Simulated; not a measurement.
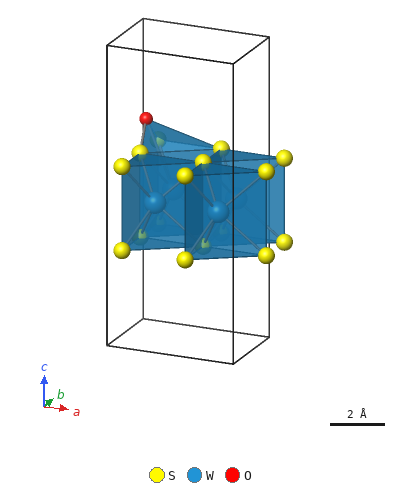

*The input geometry (polyhedral view of the cell of the calculation, with the vacuum cut short, seen slightly off an axis; polyhedra are completed across the faces of the cell). An atom can appear more than once, as a periodic image.*

# Geometry relaxation, with input and output: W₄S₈O (part 1 of 3)

System: W₄S₈O (slab, 13 atoms in the cell).
Method: DFT PBE+D3(BJ), scalar-relativistic, plane waves, PAW, PAW set soft_1, spin-polarised.

The structure derives from an entry of the Crystallography Open Database. The input holds or restrains some coordinates. Forces given for the steps count only the free coordinates.

Input file:
```yaml
crystal:
  lattice:
    - [6.319091712, 0.0, 0.0]
    - [-3.159545856, 5.4724939514, 0.0]
    - [0.0, 0.0, 18.6521283951]
  atoms:
    - { symbol: S, position: [0.1666666667, 0.3333333333, 0.2144527378] }
    - { symbol: S, position: [0.1666666667, 0.8333333333, 0.2144527378] }
    - { symbol: S, position: [0.6666666667, 0.3333333333, 0.2144527378] }
    - { symbol: S, position: [0.6666666667, 0.8333333333, 0.2144527378] }
    - { symbol: W, position: [0.3333333333, 0.1666666667, 0.2989505435] }
    - { symbol: W, position: [0.3333333333, 0.6666666667, 0.2989505435] }
    - { symbol: W, position: [0.8333333333, 0.1666666667, 0.2989505435] }
    - { symbol: W, position: [0.8333333333, 0.6666666667, 0.2989505435] }
    - { symbol: S, position: [0.1666666667, 0.3333333333, 0.3834483788] }
    - { symbol: S, position: [0.1666666667, 0.8333333333, 0.3834483788] }
    - { symbol: S, position: [0.6666666667, 0.3333333333, 0.3834483788] }
    - { symbol: S, position: [0.6666666667, 0.8333333333, 0.3834483788] }
    - { symbol: O, position: [0.1666666667, 0.5, 0.4437118059], spin: 2.0 }
basis:
  ecutwfc: 420
kpoints:
  mp_grid: { grid: [6, 6, 1] }
hamiltonian:
  xc: pbe
  pseudopotentials: { kind: paw, paw: { folder: soft_1 } }
  dispersion: d3bj
scf:
  occupations: { method: gaussian, width: 0.05 }
output:
  forces: true
  eigenvalues: true
  populations: true
magnetization:
  spin_polarized: true
relax:
  adjacent_minimum: "off"
  f_tol: 0.025
  max_steps: 16
  constraints:
    - { sites: [0, 1, 2, 3, 4, 5, 6, 7, 8, 9, 10, 11] }
    - { sites: [12], fix: xy }
efield:
  axis: 3
  dipole_correction: true
  ramp_width: 0.04
```

Run on 4 threads of Intel Xeon (Granite Rapids), 32 GiB of memory available, shared host.

Command:
```bash
dft run input.yaml --threads 4 --pin off --max-ram 12288MiB --backend cpu --events-out ev --progress --plain --runs-dir out
```

Output:
```
Engine: dft, x86_64-unknown-linux-gnu
Pseudopotentials: kind: paw
Pseudopotential: S, paw, valence charge 6, recommended cutoff 420 eV (normal), [file]
Pseudopotential: W, paw, valence charge 14, recommended cutoff 420 eV (normal), [file]
Pseudopotential: O, paw, valence charge 6, recommended cutoff 420 eV (normal), [file]
Functional definition: PBE
  parameter kappa = 0.804
  parameter beta = 0.06672455060314922
  exchange = pbe_x(kappa = kappa, mu = beta*pi^2/3)
  correlation = pbe_c(beta = beta)
Crystal: 13 atoms, lattice volume = 645.013 Å³
Basis set: ecut = 420 eV, 12639 PW (Γ), exchange–correlation on 90×90×250 points (8 copies of the dense FFT grid, shifted against one another)
Bands: 69, of which v1, the nominal top of the filled ones, is band 55 counted from 1 (54 counted from 0)
Symmetry: 1 space group operations
k-points: 20 of 36 (time reversal used)
Non-local potential: S, projectors of the file, l = 0: 2, l = 1: 2, l = 2: 1
Non-local potential: W, projectors of the file, l = 0: 3, l = 1: 2, l = 2: 2, l = 3: 1
Non-local potential: O, projectors of the file, l = 0: 2, l = 1: 2, l = 2: 1
PAW form: soft (Blöchl's): semilocal exchange-correlation on the pseudo side does not see the compensation charge
PAW one-centre angular grid: S, 110 points (default); XC on 64 Gauss nodes
PAW one-centre angular grid: W, 590 points (default); XC on 64 Gauss nodes
PAW one-centre angular grid: O, 110 points (default); XC on 64 Gauss nodes
Initial density: superposition of atomic densities (neutral atoms: chi_scale 0, normalization atom)
Starting moments: Σ|m| = 2 μB on 1 of 13 sites
Initial wavefunctions: pseudopotential atomic-orbital guess
Functional: x = pbe(κ = 0.804, μ = 0.2195149727645171), c = pbe(β = 0.06672455060314922)
SCF iter   1: F=—  HF=-49335.633334 eV  |F-HF|=—  |Δ(HF+E_count)|=         —  Δρ=2.69e-2 (↑1.90e-2 ↓2.69e-2)  dr2=6.60e0  dr2_m=1.76e0  M=0.165 μB ∫|m|=0.836 μB  β_m=0.33  ethr=3.10e-3  p=0.000 e·Å  D=3.27e-7 V/Å  ΔV_dip=-0.00 eV  dr2_dipole=4.27e-3  V_vac-E_F(+/−)=5.58/5.58 eV  ⟨swp⟩=11.4  Hψ=15619  notcnv=0
Mixer restart at iter 1: flushing history
efield: sawtooth ramp at fractional position 0.8091 (placed from the atoms, in the widest stretch of the axis that holds none; the zero of the levels goes with the place), width 0.0400; the density the first Hamiltonian is built on has a dipole p = 0.000 e·Å; the dipole correction subtracts the counter field D = 3.27e-7 V/Å, which shifts the + side's vacuum level by -0.00 eV against the − side's; the planar-averaged density in the ramp window peaks in size at 1.9e-7 e/Å³
preconditioner: auto → LDOS  [metal: Δε(μ)=0.009 eV  Ē_g=8.643 eV  σ=0.050 eV  W_gap=0.10  n_scr=84 (ndim 8)  ℏωp=12.7 eV  f_vac=0.624  D(μ)=4.00/eV (n_scr^D=6)]
spin=Collinear: LDOS preconditioning applied to the charge; magnetization (m = ρ↑ − ρ↓) channel mixes plain (no charge-response kernel on spin).
SCF iter   2: F=—  HF=-49336.074428 eV  |F-HF|=—  |Δ(HF+E_count)|=   4.41e-1  Δρ=1.83e-2 (↑1.45e-2 ↓1.83e-2)  dr2=1.83e0  dr2_m=1.12e0  M=0.020 μB ∫|m|=0.698 μB  β_m=0.30  ethr=3.10e-3  p=-0.049 e·Å  D=-1.38e-2 V/Å  ΔV_dip=0.26 eV  dr2_dipole=1.06e-4  V_vac-E_F(+/−)=5.42/5.16 eV  ⟨swp⟩=2.4  Hψ=4916  notcnv=0  defer=274  κ⁻¹=1.0e0(r=1)
preconditioner: auto → Resta (q_TF=auto, 2.032 Å⁻¹)  ε∞=3.3  [insulator: Δε(μ)=0.058 eV  Ē_g=8.486 eV  σ=0.050 eV  W_gap=0.54  n_scr=84 (ndim 8)  ℏωp=12.7 eV  f_vac=0.627  D(μ)=0.85/eV (n_scr^D=2)  ε∞_Penn≈3.3  vacuum switching on, ρ_ref=5.2e-3 e/Å³]
spin=Collinear: Resta preconditioning applied to the charge; magnetization (m = ρ↑ − ρ↓) channel mixes plain (no charge-response kernel on spin).
density mixer auto → broyden: gapped, with many states about μ (density of states about μ 0.32 of a free-electron gas's, 84 screened modes)
SCF iter   3: F=—  HF=-49337.261829 eV  |F-HF|=—  |Δ(HF+E_count)|=    1.19e0  Δρ=8.99e-3 (↑8.99e-3 ↓8.39e-3)  dr2=2.46e-1  dr2_m=3.51e-1  M=0.000 μB ∫|m|=0.429 μB  β_m=0.54  ethr=1.66e-3  p=-0.110 e·Å  D=-3.09e-2 V/Å  ΔV_dip=0.58 eV  dr2_dipole=3.51e-4  V_vac-E_F(+/−)=5.43/4.86 eV  ⟨swp⟩=3.0  Hψ=4855  notcnv=0  defer=275  κ⁻¹=3.4e-2(r=2)
SCF iter   4: F=—  HF=-49337.620961 eV  |F-HF|=—  |Δ(HF+E_count)|=         —  Δρ=4.56e-3 (↑4.04e-3 ↓4.56e-3)  dr2=7.18e-2  dr2_m=9.11e-2  M=0.000 μB ∫|m|=0.151 μB  β_m=0.30  ethr=2.24e-4  p=-0.129 e·Å  D=-3.61e-2 V/Å  ΔV_dip=0.67 eV  dr2_dipole=5.20e-4  V_vac-E_F(+/−)=5.68/5.01 eV  ⟨swp⟩=2.5  Hψ=4881  notcnv=0  defer=277  κ⁻¹=3.4e-2(r=2)
SCF iter   5: F=—  HF=-49337.611309 eV  |F-HF|=—  |Δ(HF+E_count)|=   9.65e-3  Δρ=1.93e-3 (↑1.89e-3 ↓1.93e-3)  dr2=1.61e-2  dr2_m=1.80e-2  M=0.000 μB ∫|m|=0.107 μB  β_m=0.34  ethr=6.52e-5  p=-0.144 e·Å  D=-4.03e-2 V/Å  ΔV_dip=0.75 eV  dr2_dipole=3.69e-5  V_vac-E_F(+/−)=5.79/5.03 eV  ⟨swp⟩=2.4  Hψ=3702  notcnv=0  defer=277  κ⁻¹=5.5e-3(r=3)
SCF iter   6: F=—  HF=-49337.600221 eV  |F-HF|=—  |Δ(HF+E_count)|=   1.11e-2  Δρ=7.22e-4 (↑7.22e-4 ↓6.68e-4)  dr2=3.33e-3  dr2_m=1.76e-3  M=0.000 μB ∫|m|=0.055 μB  β_m=0.33  ethr=1.46e-5  p=-0.151 e·Å  D=-4.24e-2 V/Å  ΔV_dip=0.79 eV  dr2_dipole=1.68e-6  V_vac-E_F(+/−)=5.85/5.06 eV  ⟨swp⟩=2.5  Hψ=4785  notcnv=0  defer=277  κ⁻¹=4.0e-4(r=4)
SCF iter   7: F=—  HF=-49337.602158 eV  |F-HF|=—  |Δ(HF+E_count)|=   1.94e-3  Δρ=3.94e-4 (↑3.94e-4 ↓2.83e-4)  dr2=7.67e-4  dr2_m=4.11e-4  M=0.000 μB ∫|m|=0.031 μB  β_m=0.30  ethr=3.03e-6  p=-0.153 e·Å  D=-4.29e-2 V/Å  ΔV_dip=0.80 eV  dr2_dipole=1.38e-5  V_vac-E_F(+/−)=5.84/5.04 eV  ⟨swp⟩=2.3  Hψ=4503  notcnv=0  defer=277  κ⁻¹=1.5e-4(r=5)
SCF iter   8: F=—  HF=-49337.603604 eV  |F-HF|=—  |Δ(HF+E_count)|=   1.45e-3  Δρ=1.92e-4 (↑1.92e-4 ↓1.62e-4)  dr2=1.38e-4  dr2_m=1.45e-4  M=0.000 μB ∫|m|=0.020 μB  β_m=0.30  ethr=6.97e-7  p=-0.151 e·Å  D=-4.25e-2 V/Å  ΔV_dip=0.79 eV  dr2_dipole=1.13e-6  V_vac-E_F(+/−)=5.84/5.05 eV  ⟨swp⟩=2.6  Hψ=4675  notcnv=0  defer=277  κ⁻¹=8.4e-5(r=6)
SCF iter   9: F=—  HF=-49337.603911 eV  |F-HF|=—  |Δ(HF+E_count)|=   3.07e-4  Δρ=9.39e-5 (↑8.46e-5 ↓9.39e-5)  dr2=3.98e-5  dr2_m=2.99e-5  M=0.000 μB ∫|m|=0.010 μB  β_m=0.30  ethr=1.26e-7  p=-0.151 e·Å  D=-4.23e-2 V/Å  ΔV_dip=0.79 eV  dr2_dipole=1.48e-6  V_vac-E_F(+/−)=5.84/5.05 eV  ⟨swp⟩=2.7  Hψ=5244  notcnv=0  defer=277  κ⁻¹=2.6e-6(r=7)
SCF iter  10: F=—  HF=-49337.603939 eV  |F-HF|=—  |Δ(HF+E_count)|=   2.75e-5  Δρ=3.25e-5 (↑3.25e-5 ↓2.90e-5)  dr2=1.33e-5  dr2_m=2.26e-6  M=0.000 μB ∫|m|=0.004 μB  β_m=0.50  ethr=3.62e-8  p=-0.150 e·Å  D=-4.20e-2 V/Å  ΔV_dip=0.78 eV  dr2_dipole=7.80e-8  V_vac-E_F(+/−)=5.83/5.05 eV  ⟨swp⟩=3.1  Hψ=5812  notcnv=0  defer=277  κ⁻¹=1.1e-6(r=8)
SCF iter  11: F=—  HF=-49337.603937 eV  |F-HF|=—  |Δ(HF+E_count)|=   1.39e-6  Δρ=1.88e-5 (↑1.61e-5 ↓1.88e-5)  dr2=1.75e-6  dr2_m=1.31e-6  M=0.000 μB ∫|m|=0.003 μB  β_m=0.30  ethr=1.21e-8  p=-0.149 e·Å  D=-4.19e-2 V/Å  ΔV_dip=0.78 eV  dr2_dipole=8.55e-9  V_vac-E_F(+/−)=5.83/5.05 eV  ⟨swp⟩=2.0  Hψ=4320  notcnv=0  defer=277  κ⁻¹=1.6e-6(r=8)
SCF iter  12: F=—  HF=-49337.603938 eV  |F-HF|=—  |Δ(HF+E_count)|=   1.05e-6  Δρ=7.94e-6 (↑6.72e-6 ↓7.94e-6)  dr2=3.58e-7  dr2_m=2.07e-7  M=0.000 μB ∫|m|=0.001 μB  β_m=0.30  ethr=1.59e-9  p=-0.149 e·Å  D=-4.18e-2 V/Å  ΔV_dip=0.78 eV  dr2_dipole=1.91e-9  V_vac-E_F(+/−)=5.83/5.05 eV  ⟨swp⟩=3.0  Hψ=5367  notcnv=0  defer=277  κ⁻¹=2.4e-6(r=8)
SCF iter  13: F=—  HF=-49337.603939 eV  |F-HF|=—  |Δ(HF+E_count)|=   7.63e-7  Δρ=3.79e-6 (↑3.54e-6 ↓3.79e-6)  dr2=9.57e-8  dr2_m=4.54e-8  M=0.000 μB ∫|m|=0.001 μB  β_m=0.30  ethr=3.25e-10  p=-0.149 e·Å  D=-4.18e-2 V/Å  ΔV_dip=0.78 eV  dr2_dipole=3.97e-10  V_vac-E_F(+/−)=5.84/5.06 eV  ⟨swp⟩=2.4  Hψ=4967  notcnv=0  defer=277  κ⁻¹=2.9e-6(r=8)
SCF iter  14: F=-49337.603939 eV  HF=-49337.603939 eV  |F-HF|=1.19e-8  |Δ(HF+E_count)|=   1.96e-7  Δρ=2.30e-6 (↑2.06e-6 ↓2.30e-6)  dr2=5.07e-8  dr2_m=1.69e-8  M=0.000 μB ∫|m|=0.000 μB  ethr=8.70e-11  p=-0.149 e·Å  D=-4.18e-2 V/Å  ΔV_dip=0.78 eV  dr2_dipole=9.29e-10  V_vac-E_F(+/−)=5.84/5.06 eV  ⟨swp⟩=12.6  Hψ=11905  notcnv=0
WARN: the starting moments were not kept: the SCF closed with an absolute magnetisation of 4.2e-4 μB, where they sum to 2 μB in size (1 site). That is at most 0.1 of that sum. Measured as dr2_m measures the in/out step, that magnetisation stands 1.0e-8 eV from none, at or under the dr2_threshold of 1.6e-5 eV: it is no larger than a step whose dr2_m would equal this threshold. The system may hold no moment; this SCF shows only that its start led to no more than that. To try another start: raise the starting moments (crystal.atoms[].spin, magnetization.per_species, magnetization.initial_magnetization, or on a non-collinear deck that types none of these the spinor_matrix: blocks that start its atoms; where the total moment is fixed, keep their sum and leave initial_magnetization as it is; typed ones take the place of any that the run laid by itself, positive ones on a crystal's lanthanoids without a Hubbard term where scf.initial_density.shell_occupations: [] is typed) or, if the notice of its spin-set hold's release reads "site moments contracting" or "site moments show no strong build", lengthen the hold (scf.mixing.spin_hold: { on: { confirm: 4 } }). Each may lead to a state that holds a moment. A second SCF, from the converged charge density, with the starting moments and any scf.initial_density.shell_occupations laid on it anew, would have followed, and was not run: the deck does not ask for one (magnetization.retry_lost_moments is false, the default). To let it run, set magnetization.retry_lost_moments: true and run the deck again, where that key's refused combinations let it; where memory then withholds it, that run's warning says so.
SCF 1 converged in 14 iterations: F = -49337.603939 eV  dr2 = 5.07e-8
  greatest PAW one-centre occupation: 0.999 electrons in one spin orbital (limit 2), on the W atom at site 7 (counted from 0), in its partial waves of l = 0
relax step   1: F+E_penalty+E_count = -49337.60393936 eV  Δ(F+E_penalty+E_count) = +0.000e0 eV  max|allowed force component| = 2.038e0 eV/Å  Δτ_max = 0.0000 Å  (14 SCF iters, dr2 threshold 1.56e-5 eV, accepted)
Initial density: handed on by an earlier stage of this run
Starting moments: Σ|m| = 2 μB on 1 of 13 sites; this step starts from the density that it was given
Initial wavefunctions: those handed on with the density
iter 1 solved again at ethr=9.65e-6 eV; its pass at ethr=3.10e-3 eV (dr2=1.06e-2 eV) is discarded
```

The PBE+D3(BJ) relaxation behind this (13 atoms in its input) took 1.8 min on 4 threads of Intel Xeon 6975P-C (Granite Rapids). The machine was shared, and the program was a development build.
